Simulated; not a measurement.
## Field-gradient calculation, with input and output: EuSi$_{23}$C$_{24}$ (charge +10) (part 1 of 4)

System: EuSi$_{23}$C$_{24}$ (defect cell, 48 atoms in the cell, total charge +10).
Method: DFT, PBE, plane waves, PAW, spin-polarised.

Some settings of this run were made unusual or wrong on purpose.

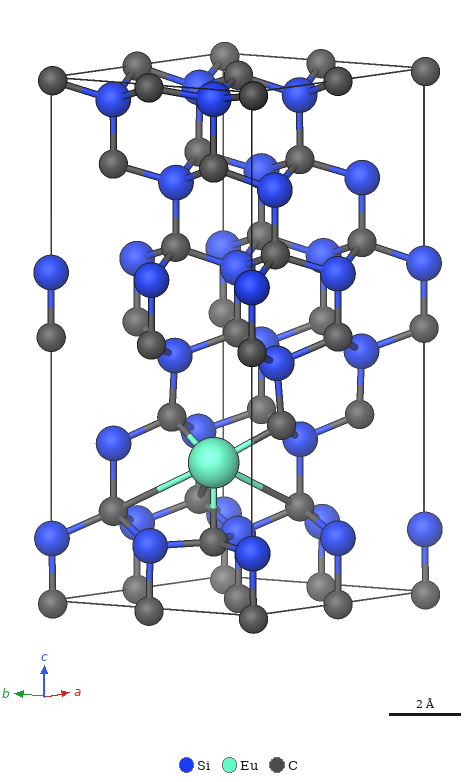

**Figure 1.** The structure (ball-and-stick view of the cell of the calculation, seen at an oblique angle).

The input
```yaml
crystal:
  lattice:
    - [6.19, 0.0, 0.0]
    - [-3.095, 5.3606972494, 0.0]
    - [0.0, 0.0, 15.17]
  atoms:
    - { symbol: Si, position: [-0.003254841, -0.0069867916, 0.11880526] }
    - { symbol: Si, position: [-0.003254082, 0.5038940534, 0.118805644] }
    - { symbol: Si, position: [0.5003738569, 0.0002713368, 0.1247633383] }
    - { symbol: Si, position: [0.5076228075, 0.5038934134, 0.1188070025] }
    - { symbol: Si, position: [0.0001984452, -6.70575e-05, 0.6268332321] }
    - { symbol: Si, position: [0.0001993965, 0.5004358415, 0.6268332188] }
    - { symbol: Si, position: [0.5003665388, 0.0002691891, 0.6301324593] }
    - { symbol: Si, position: [0.500694051, 0.500432797, 0.6268331608] }
    - { symbol: Eu, position: [0.1670179506, 0.3335963426, 0.2749011379], spin: 7.0 }
    - { symbol: Si, position: [0.1713581611, 0.8357650641, 0.2969153503] }
    - { symbol: Si, position: [0.6648648668, 0.3292770014, 0.2969170513] }
    - { symbol: Si, position: [0.6648625087, 0.8357643229, 0.2969159443] }
    - { symbol: Si, position: [0.3310746063, 0.1695698455, 0.7931523437] }
    - { symbol: Si, position: [0.3310753207, 0.6616769459, 0.7931521546] }
    - { symbol: Si, position: [0.8389711488, 0.1695709149, 0.7931529143] }
    - { symbol: Si, position: [0.8337032967, 0.6669366473, 0.7917067689] }
    - { symbol: Si, position: [0.1670457436, 0.3336089705, 0.9694669568] }
    - { symbol: Si, position: [0.1659945932, 0.8330825292, 0.95423604] }
    - { symbol: Si, position: [0.6675680113, 0.3346562546, 0.954235678] }
    - { symbol: Si, position: [0.667568407, 0.8330819644, 0.9542362529] }
    - { symbol: Si, position: [0.3361101482, 0.1645150595, 0.4620051847] }
    - { symbol: Si, position: [0.3361092947, 0.6717665378, 0.4620055652] }
    - { symbol: Si, position: [0.8288595334, 0.1645164177, 0.46200518] }
    - { symbol: Si, position: [0.8336924641, 0.6669333142, 0.4604758685] }
    - { symbol: C, position: [-0.0063589908, -0.0132006186, -0.0058845883] }
    - { symbol: C, position: [-0.0063601509, 0.5070113459, -0.0058835728] }
    - { symbol: C, position: [0.5003772186, 0.0002739266, -0.0021213644] }
    - { symbol: C, position: [0.513853731, 0.5070112837, -0.0058815507] }
    - { symbol: C, position: [8.87814e-05, -0.0002757704, 0.5028970616] }
    - { symbol: C, position: [8.82645e-05, 0.5005362743, 0.5028973249] }
    - { symbol: C, position: [0.5003616088, 0.0002672396, 0.5094053404] }
    - { symbol: C, position: [0.5008971766, 0.5005343211, 0.5028975026] }
    - { symbol: C, position: [0.1670366687, 0.3335970359, 0.1235152943] }
    - { symbol: C, position: [0.1678818241, 0.8340217932, 0.1674771843] }
    - { symbol: C, position: [0.6666161923, 0.3327593034, 0.1674786829] }
    - { symbol: C, position: [0.6666140136, 0.8340228349, 0.1674770471] }
    - { symbol: C, position: [0.3324985168, 0.1681354496, 0.6694483774] }
    - { symbol: C, position: [0.3324999819, 0.6645364536, 0.6694481981] }
    - { symbol: C, position: [0.836107079, 0.1681386321, 0.6694485019] }
    - { symbol: C, position: [0.8336953804, 0.666931954, 0.6682804906] }
    - { symbol: C, position: [0.1670428338, 0.3336077911, 0.8380293003] }
    - { symbol: C, position: [0.1686911725, 0.8344311528, 0.8310764667] }
    - { symbol: C, position: [0.6662133786, 0.33195205, 0.8310768635] }
    - { symbol: C, position: [0.6662137602, 0.8344320125, 0.8310771678] }
    - { symbol: C, position: [0.3492352466, 0.1513951531, 0.343070757] }
    - { symbol: C, position: [0.3492334464, 0.6980116922, 0.3430714162] }
    - { symbol: C, position: [0.802607742, 0.1513925172, 0.3430718299] }
    - { symbol: C, position: [0.8336975052, 0.6669393285, 0.3358996038] }
magnetization:
  spin_polarized: true
total_charge: 10
kpoints:
  mp_grid: { grid: [4, 4, 2] }
scf:
  occupations: { method: fermi_dirac, width: 0.01 }
  max_iter: 80
hamiltonian:
  xc: pbe
  pseudopotentials: { kind: paw }
output:
  forces: true
  stress: true
  populations: true
  efg: { quadrupole_moments_barn: { Eu: 0.903 }, contact_densities: true }
```

Launch command:
```bash
dft run input.yaml --threads 4 --pin off --max-ram 8192MiB --backend cpu --events-out ev --progress --plain --runs-dir out
```

Output
```
Warning: the atoms were moved onto the symmetric positions of the space group found under crystal.symmetry.tolerance 1.0e-5 (fractional; no operation is sought that the atoms, as they stand in a round, miss by more than twice it, and no atom is moved by as much as it), and the run uses the moved positions. Before a round's move an operation carried an atom to 8.23e-5 Å from where it should land, the largest such distance. Atom 32 (counting from 0) moved farthest, by 4.11e-5 Å; the longest move in fractions of the cell, of whichever atom, is 0.66 of the tolerance, in 1 round. To run the atoms as typed, lower crystal.symmetry.tolerance until the operations that they miss are no longer found, or set crystal.symmetry.detect: false (a key that needs symmetry detection or time reversal refuses this as the deck is read). The positions used, in the order of the run's atom list: position: [-0.0032544615000000194, -0.0069821142041666595, 0.118805452]; position: [-0.003254461499999981, 0.5038983512958334, 0.118805452]; position: [0.5003738569, 0.00027227774583328204, 0.1247633383]; position: [0.5076228075, 0.5038967530458334, 0.1188070025]; position: [0.00019892085, -6.64019541666396e-5, 0.62683322545]; position: [0.00019892085, 0.5004360213958333, 0.62683322545]; position: [0.5003665388, 0.00026861869583343263, 0.6301324593]; position: [0.500694051, 0.5004323747958334, 0.6268331608]; position: [0.1670179506, 0.3335943245958333, 0.2749011379]; position: [0.1713581611, 0.8357644298458333, 0.2969153503]; position: [0.66486368775, 0.3292729428958333, 0.2969164978]; position: [0.66486368775, 0.8357614434458334, 0.2969164978]; position: [0.3310749635, 0.16956945944583332, 0.79315224915]; position: [0.3310749635, 0.6616762026458334, 0.79315224915]; position: [0.8389711488, 0.1695709236958334, 0.7931529143]; position: [0.8337032967, 0.6669369976458334, 0.7917067689]; position: [0.1670457436, 0.3336082210958333, 0.9694669568]; position: [0.1659945932, 0.8330826458958334, 0.95423604]; position: [0.6675682091499999, 0.3346566978958333, 0.95423596545]; position: [0.6675682091499999, 0.8330822098458334, 0.95423596545]; position: [0.33610972145, 0.16451425749583337, 0.46200537495000005]; position: [0.33610972145, 0.6717661625458333, 0.46200537495000005]; position: [0.8288595334, 0.16451511599583324, 0.46200518]; position: [0.8336924641, 0.6669315813458333, 0.4604758685]; position: [-0.006359570849999977, -0.013200708404166638, -0.005884080549999955]; position: [-0.006359570850000024, 0.5070118361458333, -0.005884080550000045]; position: [0.5003772186, 0.0002739585958332413, -0.0021213644]; position: [0.513853731, 0.5070122147958334, -0.0058815507]; position: [8.852295e-5, -0.00027654080416666206, 0.50289719325]; position: [8.852295e-5, 0.5005357623458334, 0.50289719325]; position: [0.5003616088, 0.00026615369583336357, 0.5094053404]; position: [0.5008971766, 0.5005339375958333, 0.5028975026]; position: [0.1670366687, 0.3336036836458333, 0.1235152943]; position: [0.1678818241, 0.8340262613458334, 0.1674771843]; position: [0.66661510295, 0.3327605903458334, 0.167477865]; position: [0.66661510295, 0.8340252111958334, 0.167477865]; position: [0.33249924934999997, 0.16813483824583333, 0.66944828775]; position: [0.33249924934999997, 0.6645351096958333, 0.66944828775]; position: [0.836107079, 0.16813888879583339, 0.6694485019]; position: [0.8336953804, 0.6669330394958334, 0.6682804906]; position: [0.1670428338, 0.33360676619583335, 0.8380293003]; position: [0.1686911725, 0.8344309355458334, 0.8310764667]; position: [0.6662135694, 0.33195224814583335, 0.83107701565]; position: [0.6662135694, 0.8344320198458333, 0.83107701565]; position: [0.34923434649999996, 0.15139380294583332, 0.34307108659999996]; position: [0.34923434649999996, 0.6980112421458333, 0.34307108659999996]; position: [0.802607742, 0.1513892202958333, 0.3430718299]; position: [0.8336975052, 0.6669341018958334, 0.3358996038]; The lattice was moved too: crystal.lattice keeps the space group found at crystal.symmetry.tolerance 1.0e-5 only nearly: the operation that it misses by the most changes a squared length by the fraction 8.30e-12. The run uses the lattice that is a stretch of the typed one, with no rotation, onto the one that keeps every operation to a double's rounding (on a very oblique basis the stretch itself rounds by more); the deck's lattice vector that moved farthest moved by 1.28e-11 Å. To run the lattice as typed, set crystal.symmetry.detect: false, as for the atoms. crystal.lattice made exact, in Å and degrees: [[6.189999999988882, 6.4189053653185855e-12, 0.0], [-3.0949999999888824, 5.360697249406419, 0.0], [0.0, 0.0, 15.17]]. Pasted over the deck's crystal.lattice, beside positions in fractional coordinates, it runs the same cell (given as lengths and angles, that cell in the form's own orientation, a rigid turn of the misfit's size from the one run here, for which a checkpoint.post_process_only pass over this run's state can be refused: where this run relaxes nothing, give such a pass this deck's own crystal.lattice, as typed; behind a relaxation, as crystal.lattice, the state's own cell, identity.cell in its checkpoint.json), and a matrix so pasted ends this notice, except on a very skew basis of the lattice, where the rounding of the pasted numbers themselves can read as a misfit: the cell is then moved again, and that move is told again. The lattice as run is in this notice's lattice.as_run_ang field (Run.prep()["deck_notices"] in Python, the deck_notice line of an events file, deck_notices of dft run --dry-run=json, or deck_notices in record.json in the deck's checkpoint.write directory).
Eu: projections on atomic orbitals take those of the free atom [Kr 4d10] 4f7 5s2 5p6 5d0 6s2, of charge +0.00 (hamiltonian.pseudopotentials.projection_atoms); the dataset's partial waves leave at most 1.0e-3 of an orbital's norm unspanned inside its sphere
Eu: output.efg is read without spin–orbit coupling, which moves field gradients at and beside such atoms by some per cent and up to a factor of two; PAW files take it under magnetization.noncollinear and magnetization.spin_orbit
Engine: dft, x86_64-unknown-linux-gnu
Pseudopotentials: kind: paw
Pseudopotential: Si, paw, valence charge 4, recommended cutoff 420 eV (normal), Si.paw
Pseudopotential: Eu, paw, valence charge 17, recommended cutoff 420 eV (normal), Eu.paw
Pseudopotential: C, paw, valence charge 4, recommended cutoff 420 eV (normal), C.paw
Functional definition: PBE
  parameter kappa = 0.804
  parameter beta = 0.06672455060314922
  exchange = pbe_x(kappa = kappa, mu = beta*pi^2/3)
  correlation = pbe_c(beta = beta)
Crystal: 48 atoms, lattice volume = 503.382 Å³
Basis set: ecut = 420 eV, 9873 PW (Γ), exchange–correlation on 90×90×216 points (8 copies of the dense FFT grid, shifted against one another)
Bands: 149, of which v1, the nominal top of the filled ones, is band 98 counted from 1 (97 counted from 0)
Symmetry: 2 space group operations
Space group: Cm (ITA 8), of the structure as read, at distance tolerance 8.0e-5 Å
Magnetic group: BNS 8.32 (UNI 39), of the structure as read, at distance tolerance 8.0e-5 Å
k-points: 14 of 32 (time reversal used)
Non-local potential: Si, projectors of the file, l = 0: 2, l = 1: 2, l = 2: 2
Non-local potential: Eu, projectors of the file, l = 0: 3, l = 1: 2, l = 2: 2, l = 3: 3
Non-local potential: C, projectors of the file, l = 0: 2, l = 1: 2, l = 2: 1
PAW form: soft (Blöchl's): semilocal exchange-correlation on the pseudo side does not see the compensation charge
PAW one-centre angular grid: Si, 110 points (default); XC on 64 Gauss nodes
PAW one-centre angular grid: Eu, 590 points (default); XC on 64 Gauss nodes
PAW one-centre angular grid: C, 110 points (default); XC on 64 Gauss nodes
Initial density: superposition of atomic densities (chi_scale 0.1, normalization cell)
Starting moments: Σ|m| = 7 μB on 1 of 48 sites
Initial wavefunctions: pseudopotential atomic-orbital guess
Functional: x = pbe(κ = 0.804, μ = 0.2195149727645171), c = pbe(β = 0.06672455060314922)
```

The run behind this (48 atoms in its input) took 3.8 min (wall time) on 4 threads of Intel Xeon Platinum 8259CL (Skylake/Cascade Lake), with a peak memory of 2.9 GiB. The host was shared, so the time is rough. The program was a development build.
